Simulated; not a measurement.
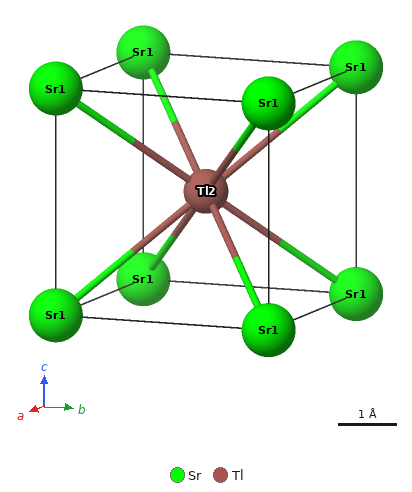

Fig. 1: The starting structure (ball-and-stick view of the cell of the calculation, seen slightly off an axis; atoms are numbered from 1 in the order of the input). An atom can appear more than once, as a periodic image.

**Geometry relaxation of SrTl**

The run: geometry relaxation of SrTl (Pm-3m, 2 atoms in the cell). Method and program: DFT PBEsol, scalar-relativistic, plane waves, PAW, no spin polarisation.

The structure derives from an entry of the Crystallography Open Database. It belongs to a series of runs on one base structure; here: cell and atoms relaxed tightly for response. Figures and captions count atoms from 1; the log counts them from 0 in places.

Input:
```yaml
crystal:
  lattice:
    - [4.0214328251, 0.0, 0.0]
    - [0.0, 4.0214328251, 0.0]
    - [0.0, 0.0, 4.0214328251]
  atoms:
    - { symbol: Sr, position: [0.0, 0.0, 0.0] }
    - { symbol: Tl, position: [0.5, 0.5, 0.5] }
basis:
  ecutwfc: 420
kpoints:
  mp_grid: { grid: [10, 10, 10] }
hamiltonian:
  xc: pbesol
scf:
  occupations: { method: fermi_dirac, width: 0.15 }
output:
  forces: true
  stress: true
  eigenvalues: true
relax:
  adjacent_minimum: "off"
  f_tol: 0.001
  max_steps: 60
  cell: { stress_tol: 0.01 }
```

Run on 1 thread of Arm Neoverse V1, 24 GiB of memory available, shared host.

Command:
```bash
dft run input.yaml --threads 1 --pin off --max-ram 3072MiB --backend cpu --events-out ev --progress --plain --runs-dir out
```

What the program printed:
```
Engine: dft, aarch64-unknown-linux-gnu
Pseudopotentials: kind: paw
Pseudopotential: Sr, paw, valence charge 10, recommended cutoff 420 eV (normal), Sr.paw
Pseudopotential: Tl, paw, valence charge 13, recommended cutoff 420 eV (normal), Tl.paw
Functional definition: PBEsol
  exchange = pbesol_x
  correlation = pbesol_c
Crystal: 2 atoms, lattice volume = 65.034 Å³
Basis set: ecut = 420 eV, 1309 PW (Γ), exchange–correlation on 54×54×54 points (8 copies of the dense FFT grid, shifted against one another)
Bands: 16, of which v1, the nominal top of the filled ones, is band 12 counted from 1 (11 counted from 0)
Symmetry: 48 space group operations
Space group: Pm-3m (ITA 221), of the structure as read, at distance tolerance 4.0e-5 Å
k-points: 56 of 1000
Non-local potential: Sr, projectors of the file, l = 0: 3, l = 1: 2, l = 2: 2
Non-local potential: Tl, projectors of the file, l = 0: 2, l = 1: 2, l = 2: 2, l = 3: 1
PAW form: soft (Blöchl's): semilocal exchange-correlation on the pseudo side does not see the compensation charge
PAW frozen core: Sr, regenerated for the run's functional, and the local potential with it (the file was generated under x = pbe(κ = 0.804, μ = 0.2195149727645171), c = pbe(β = 0.06672455060314922))
PAW frozen core: Tl, regenerated for the run's functional, and the local potential with it (the file was generated under x = pbe(κ = 0.804, μ = 0.2195149727645171), c = pbe(β = 0.06672455060314922))
PAW one-centre angular grid: Sr, 110 points (default); XC on 64 Gauss nodes
PAW one-centre angular grid: Tl, 590 points (default); XC on 64 Gauss nodes
Initial density: superposition of atomic densities (neutral atoms: chi_scale 0, normalization atom), corrected by the library's trained network
Initial wavefunctions: pseudopotential atomic-orbital guess
Functional: x = pbesol(κ = 0.804, μ = 0.12345679012345678), c = pbesol(β = 0.046)
SCF iter   1: F=—  HF=-14788.878249 eV  |F-HF|=—  |Δ(HF+E_count)|=         —  Δρ=1.97e-3  dr2=1.90e-3  ethr=1.77e-3  ⟨swp⟩=8.0  Hψ=5583  notcnv=0
preconditioner: auto → Kerker (q_TF=auto, 2.294 Å⁻¹)  [metal: Δε(μ)=0.098 eV  Ē_g=14.020 eV  σ=0.150 eV  W_gap=0.16  n_scr=18 (ndim 8)  ℏωp=21.1 eV  f_vac=0.000  D(μ)=1.10/eV (n_scr^D=6)]
SCF iter   2: F=—  HF=-14788.878996 eV  |F-HF|=—  |Δ(HF+E_count)|=   7.47e-4  Δρ=1.05e-3  dr2=5.91e-4  ethr=8.28e-6  ⟨swp⟩=2.9  Hψ=2178  notcnv=0
SCF iter   3: F=—  HF=-14788.878916 eV  |F-HF|=—  |Δ(HF+E_count)|=   7.92e-5  Δρ=2.32e-4  dr2=3.61e-5  ethr=2.57e-6  ⟨swp⟩=2.0  Hψ=1451  notcnv=0
SCF iter   4: F=—  HF=-14788.878894 eV  |F-HF|=—  |Δ(HF+E_count)|=   2.19e-5  Δρ=8.41e-5  dr2=4.46e-6  ethr=1.57e-7  ⟨swp⟩=2.2  Hψ=1369  notcnv=0
SCF iter   5: F=—  HF=-14788.878895 eV  |F-HF|=—  |Δ(HF+E_count)|=   1.11e-6  Δρ=2.05e-5  dr2=2.34e-7  ethr=1.94e-8  ⟨swp⟩=2.0  Hψ=1502  notcnv=0
SCF iter   6: F=-14788.878896 eV  HF=-14788.878896 eV  |F-HF|=4.53e-8  |Δ(HF+E_count)|=   1.43e-7  Δρ=7.91e-6  dr2=6.15e-8  ethr=4.35e-10  ⟨swp⟩=6.8  Hψ=4395  notcnv=0
SCF 1 converged in 6 iterations: F = -14788.878896 eV  dr2 = 6.15e-8
  greatest PAW one-centre occupation: 0.987 electrons in one spin orbital (limit 2), on the Sr atom at site 0 (counted from 0), in its partial waves of l = 0
relax step   1: F+E_penalty+E_count = -14788.87889559 eV  Δ(F+E_penalty+E_count) = +0.000e0 eV  max|allowed force component| = 9.466e-30 eV/Å  Δτ_max = 0.0000 Å  P = +0.050 GPa  Ω = 65.034 Å³  (6 SCF iters, dr2 threshold 1.00e-7 eV, accepted)
Crystal: 2 atoms, lattice volume = 65.115 Å³
Initial density: handed on by an earlier stage of this run
Initial wavefunctions: those handed on with the density
iter 1 solved again at ethr=1.14e-8 eV; its pass at ethr=3.10e-3 eV (dr2=2.63e-6 eV) is discarded
SCF iter   1: F=—  HF=-14788.878924 eV  |F-HF|=—  |Δ(HF+E_count)|=         —  Δρ=4.61e-5  dr2=3.06e-6  ethr=1.14e-8  ⟨swp⟩=2.1  Hψ=5703  notcnv=0
preconditioner: auto → Kerker (q_TF=auto, 2.294 Å⁻¹)  [metal: Δε(μ)=0.097 eV  Ē_g=14.033 eV  σ=0.150 eV  W_gap=0.16  n_scr=18 (ndim 8)  ℏωp=21.1 eV  f_vac=0.000  D(μ)=1.10/eV (n_scr^D=6)]
SCF iter   2: F=—  HF=-14788.878902 eV  |F-HF|=—  |Δ(HF+E_count)|=   2.22e-5  Δρ=2.68e-5  dr2=1.03e-6  ethr=1.14e-8  ⟨swp⟩=2.1  Hψ=1330  notcnv=0
SCF iter   3: F=—  HF=-14788.878901 eV  |F-HF|=—  |Δ(HF+E_count)|=   3.59e-7  Δρ=6.26e-6  dr2=5.64e-8  ethr=4.49e-9  ⟨swp⟩=2.5  Hψ=1295  notcnv=0
SCF iter   4: F=-14788.878901 eV  HF=-14788.878901 eV  |F-HF|=3.31e-10  |Δ(HF+E_count)|=   1.84e-8  Δρ=1.30e-6  dr2=1.30e-9  ethr=2.72e-11  ⟨swp⟩=4.0  Hψ=4113  notcnv=0
SCF 2 converged in 4 iterations: F = -14788.878901 eV  dr2 = 1.30e-9
relax step   2: F+E_penalty+E_count = -14788.87890130 eV  Δ(F+E_penalty+E_count) = -5.703e-6 eV  max|allowed force component| = 2.577e-29 eV/Å  Δτ_max = 0.0000 Å  P = +0.013 GPa  Ω = 65.115 Å³  energy of the carried Pulay correction = -1.042e-5 eV  (4 SCF iters, dr2 threshold 6.26e-9 eV, accepted)
Crystal: 2 atoms, lattice volume = 65.145 Å³
iter 1 solved again at ethr=1.99e-9 eV; its pass at ethr=3.10e-3 eV (dr2=4.57e-7 eV) is discarded
SCF iter   1: F=—  HF=-14788.878920 eV  |F-HF|=—  |Δ(HF+E_count)|=         —  Δρ=1.82e-5  dr2=5.21e-7  ethr=1.99e-9  ⟨swp⟩=2.0  Hψ=5699  notcnv=0
preconditioner: auto → Kerker (q_TF=auto, 2.294 Å⁻¹)  [metal: Δε(μ)=0.098 eV  Ē_g=14.032 eV  σ=0.150 eV  W_gap=0.16  n_scr=18 (ndim 8)  ℏωp=21.1 eV  f_vac=0.000  D(μ)=1.10/eV (n_scr^D=6)]
SCF iter   2: F=—  HF=-14788.878899 eV  |F-HF|=—  |Δ(HF+E_count)|=   2.16e-5  Δρ=1.04e-5  dr2=1.78e-7  ethr=1.99e-9  ⟨swp⟩=2.1  Hψ=1328  notcnv=0
SCF iter   3: F=—  HF=-14788.878899 eV  |F-HF|=—  |Δ(HF+E_count)|=   6.71e-8  Δρ=2.64e-6  dr2=1.18e-8  ethr=7.73e-10  ⟨swp⟩=2.5  Hψ=1274  notcnv=0
SCF iter   4: F=-14788.878899 eV  HF=-14788.878899 eV  |F-HF|=6.91e-11  |Δ(HF+E_count)|=   4.57e-9  Δρ=5.72e-7  dr2=2.69e-10  ethr=1.93e-12  ⟨swp⟩=3.8  Hψ=4152  notcnv=0
SCF 3 converged in 4 iterations: F = -14788.878899 eV  dr2 = 2.69e-10
relax step   3: F+E_penalty+E_count = -14788.87889873 eV  Δ(F+E_penalty+E_count) = +2.566e-6 eV  max|allowed force component| = 5.916e-30 eV/Å  Δτ_max = 0.0000 Å  P = -0.000 GPa  Ω = 65.145 Å³  energy of the carried Pulay correction = -1.420e-5 eV  (4 SCF iters, dr2 threshold 4.45e-10 eV, accepted)
Initial wavefunctions: pseudopotential atomic-orbital guess (no wavefunctions were taken with the density)
iter 1 solved again at ethr=5.37e-7 eV; its pass at ethr=3.10e-3 eV (dr2=1.24e-4 eV) is discarded
SCF iter   1: F=—  HF=-14788.878940 eV  |F-HF|=—  |Δ(HF+E_count)|=         —  Δρ=2.27e-6  dr2=8.80e-10  ethr=5.37e-7  ⟨swp⟩=3.3  Hψ=8235  notcnv=0
eigensolver tolerance schedule: the retry pair's looser diagonalisation over-reported the residual by 140319.14 of it (diagonalisation noise at an unbounded share of the residual, at the tolerance the schedule requests for it); recorded, not acted on — ethr = c·dr2/N_el stays at c = 1.0e-1
preconditioner: auto → Kerker (q_TF=auto, 2.294 Å⁻¹)  [metal: Δε(μ)=0.098 eV  Ē_g=14.031 eV  σ=0.150 eV  W_gap=0.16  n_scr=18 (ndim 8)  ℏωp=21.1 eV  f_vac=0.000  D(μ)=1.10/eV (n_scr^D=6)]
SCF iter   2: F=—  HF=-14788.878913 eV  |F-HF|=—  |Δ(HF+E_count)|=   2.67e-5  Δρ=1.10e-6  dr2=2.95e-10  ethr=3.83e-12  ⟨swp⟩=4.8  Hψ=3028  notcnv=0
SCF iter   3: F=—  HF=-14788.878913 eV  |F-HF|=—  |Δ(HF+E_count)|=  1.35e-10  Δρ=4.07e-7  dr2=6.62e-11  ethr=1.28e-12  ⟨swp⟩=2.0  Hψ=1176  notcnv=0
SCF iter   4: F=—  HF=-14788.878913 eV  |F-HF|=—  |Δ(HF+E_count)|=  1.46e-11  Δρ=9.53e-8  dr2=1.15e-11  ethr=2.88e-13 (applied; sched 1.00e-12)  ⟨swp⟩=2.0  Hψ=987  notcnv=0
SCF iter   5: F=—  HF=-14788.878913 eV  |F-HF|=—  |Δ(HF+E_count)|=  1.82e-12  Δρ=3.02e-8  dr2=8.26e-13  ethr=4.99e-14 (applied; sched 1.00e-12)  ⟨swp⟩=2.0  Hψ=1047  notcnv=0
SCF iter   6: F=-14788.878913 eV  HF=-14788.878913 eV  |F-HF|=0.00e0  |Δ(HF+E_count)|=    0.00e0  Δρ=8.20e-9  dr2=4.33e-14  ethr=1.00e-12  ⟨swp⟩=6.0  Hψ=3801  notcnv=0
SCF 4 converged in 6 iterations: F = -14788.878913 eV  dr2 = 4.33e-14
relax step   4: F+E_penalty+E_count = -14788.87891309 eV  Δ(F+E_penalty+E_count) = -1.436e-5 eV  max|allowed force component| = 1.867e-29 eV/Å  Δτ_max = 0.0000 Å  P = -0.000 GPa  Ω = 65.145 Å³  stress off target by 8.23e-5 GPa  SCF on the basis re-selected at this cell (its energy is not comparable with the rows above)  (6 SCF iters)
```

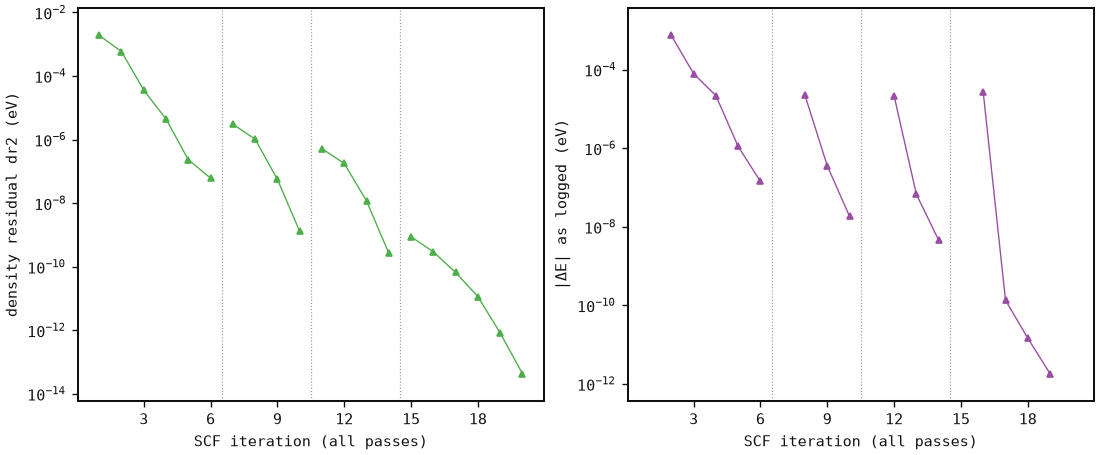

Fig. 2: Convergence of the self-consistent field: density residual dr2 and size of the energy change against the SCF iteration. The dotted lines part the SCF passes of the relaxation: geometry steps, rejected trials and re-solves on a re-selected basis. The passes take 6, 4, 4 and 6 iterations.

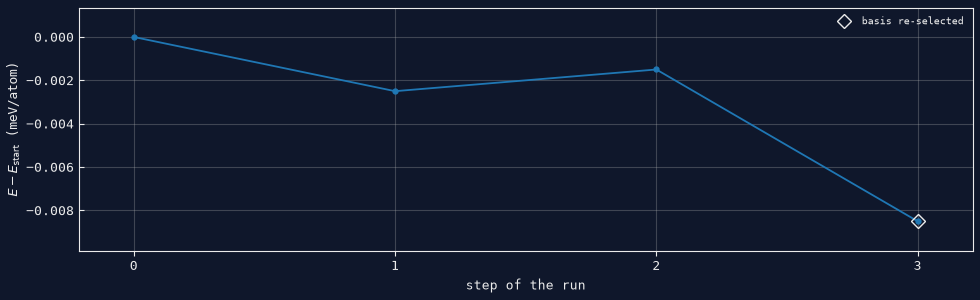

Fig. 3: Progress of the relaxation, step by step (the first geometry is step 0 here and step 1 in the log). No atom moves by more than 0.005 Å relative to the cell. After 2 geometry steps the energy has fallen by next to nothing (0.0 meV per atom). All forces vanish by symmetry, so only the cell relaxes. The pressure goes from 0.05 to 0.00 GPa. A last SCF at the same geometry on a re-selected plane-wave basis shifts the energy by next to nothing (0.0 meV per atom).

```
basis re-selected at this cell: Δ(F+E_penalty+E_count) = -1.436e-5 eV, ΔP = -0.000 GPa vs the last step (what re-selecting the basis moved, of the pressure what is left beyond the Pulay correction that the steps carried, after the strain that the cell walked since its last selection, with what the two solves' SCF thresholds leave and, on support functions, any second-order correction that the steps lacked; it is no measure of the basis error at this ecutwfc). This SCF's stress stands 8.23e-5 GPa from its target on what of the cell is left free (relax.cell.stress_tol is 1.00e-2 GPa) and its largest allowed force component is 1.87e-29 eV/Å (relax.f_tol is 1.00e-3 eV/Å): within both
SCF converged after 6 iterations
Free energy (F): -14788.878913 eV
Harris-Foulkes:  -14788.878913 eV  (|F-HF|=0.00e0)
Internal energy: -14788.794011 eV  (E = F + TS)
E sigma→0 (E₀):  -14788.836462 eV
Entropy (-TS):   -0.084902 eV (-42.451 meV/atom)
Fermi energy:    8.972114 eV
--- Per-component energies (eV) ---
  E_band       = -100.728077
  E_kinetic    = 579.032507
  E_local      = -1595.162081  (includes V_loc(G=0)·N_el)
  E_nonlocal   = 522.046814
  E_hartree    = 506.662207
  E_xc         = -400.009468
  E_vxc        = -303.364702  (∫ρ·V_xc dr)
  E_paw        = -12662.760535  (= ΣΔE_a)
  E_vpaw       = -316.605057  (= ΣTr[D̂ρ^β])
  E_aug_tail   = 0.000033  (compensation charges beyond the density's cutoff)
  E_ewald      = -1738.776100
  E_core_change = 0.172612  (= ΣΔE_core)
  E_smearing   = -0.084902  (= −TS)
  E_closure    = -0.000000  (closes the sum)
  Σ components = -14788.878913   (vs F -14788.878913, Δ=0.00e0)
--- Forces (eV/Å), atoms counted from 1 ---
  atom   1  Sr     0.00000000    -0.00000000     0.00000000
  atom   2  Tl     0.00000000     0.00000000     0.00000000
  max |Σ_I F_I| component: 3.84e-29 eV/Å
--- Stress (GPa, compression-positive) ---
       -0.000082      -0.000000       0.000000
       -0.000000      -0.000082       0.000000
        0.000000       0.000000      -0.000082
  P = ⅓ Tr σ = -0.0001 GPa (-0.001 kbar)
--- Band table (eV; the first three rows and the last of 56) ---
  k-point 0: bands = ["-26.6912", "-8.6627", "-8.6627", "-8.6627", "-2.4682", "-2.4682", "-2.3449", "-2.3449", "-2.3449", "1.0482", "10.2044", "10.2044", "11.8559", "11.8559", "11.8559", "13.4267"]
  k-point 1: bands = ["-26.6900", "-8.6865", "-8.6614", "-8.6614", "-2.4666", "-2.4527", "-2.3470", "-2.3470", "-2.3440", "1.1505", "9.7820", "10.2348", "11.5736", "11.6752", "11.6752", "14.1010"]
  k-point 2: bands = ["-26.6871", "-8.7479", "-8.6580", "-8.6580", "-2.4622", "-2.4120", "-2.3527", "-2.3527", "-2.3417", "1.4446", "8.6214", "10.3187", "11.2978", "11.2978", "11.8783", "14.0978"]
  k-point 55: bands = ["-26.6572", "-8.8348", "-8.8348", "-8.8348", "-2.4008", "-2.4008", "-2.4008", "-2.2102", "-2.2102", "4.2890", "7.5068", "7.5068", "7.5068", "13.3334", "13.3334", "13.3334"]
--- Relaxed structure (3 steps of the walk, 3 accepted, 1 SCFs on fresh bases) ---
  F+E_penalty+E_count = -14788.87891309 eV   max|allowed force component| = 1.867e-29 eV/Å   (the final SCF, on the basis selected at the relaxed cell)
  cell:  # Å, volume = 65.1448 Å³
    - [4.023709345074348, 1.4444474582904269e-34, 1.6049416203226965e-35]
    - [1.4444474582904269e-34, 4.023709345074348, -4.012354050806741e-36]
    - [1.6049416203226965e-35, -4.012354050806741e-36, 4.023709345074348]
  atoms:
    - { symbol: Sr, position: [2.182561506773768e-37, 5.8461469657393355e-39, 5.807625147843383e-47] }
    - { symbol: Tl, position: [0.5, 0.5, 0.5] }
```

Trajectory as extended XYZ (Å, eV, eV/Å), 4 frames, from step=1 to step=4:
```
2
Lattice="4.0214 0.0000 0.0000 0.0000 4.0214 0.0000 0.0000 0.0000 4.0214" Properties=species:S:1:pos:R:3:forces:R:3 step=1 energy=-14788.87890 pressure_GPa=0.05
Sr    0.0000    0.0000    0.0000    0.0000   0.0000   0.0000
Tl    2.0107    2.0107    2.0107    0.0000   0.0000   0.0000
2
Lattice="4.0231 0.0000 0.0000 0.0000 4.0231 0.0000 0.0000 0.0000 4.0231" Properties=species:S:1:pos:R:3:forces:R:3 step=2 energy=-14788.87890 pressure_GPa=0.01
Sr    0.0000    0.0000    0.0000    0.0000   0.0000   0.0000
Tl    2.0116    2.0116    2.0116    0.0000   0.0000   0.0000
2
Lattice="4.0237 0.0000 0.0000 0.0000 4.0237 0.0000 0.0000 0.0000 4.0237" Properties=species:S:1:pos:R:3:forces:R:3 step=3 energy=-14788.87890 pressure_GPa=-0.00
Sr    0.0000    0.0000    0.0000    0.0000   0.0000   0.0000
Tl    2.0119    2.0119    2.0119    0.0000   0.0000   0.0000
2
Lattice="4.0237 0.0000 0.0000 0.0000 4.0237 0.0000 0.0000 0.0000 4.0237" Properties=species:S:1:pos:R:3:forces:R:3 step=4 energy=-14788.87891 pressure_GPa=-0.00
Sr    0.0000    0.0000    0.0000    0.0000   0.0000   0.0000
Tl    2.0119    2.0119    2.0119    0.0000   0.0000   0.0000
```

Summary:

```csv
quantity,value
outcome,converged
space group (tolerance 0.01 Å),Pm-3m (221)
electrons treated,23
free energy,−14788.8789 eV
Fermi energy,8.972 eV
gap on the k-point mesh,none (metallic)
pressure,0.00 GPa
final volume,65.14 Å³
largest force (length of the vector) at the end,under 0.001 eV/Å
final cell,"a = 4.024 Å, b = 4.024 Å, c = 4.024 Å, α = 90.00°, β = 90.00°, γ = 90.00°"
wall time,15 s
peak memory,0.35 GiB
```

Notes:

Results for this metal are sensitive to the k-point mesh. Spin–orbit coupling is left out, which matters for Tl.
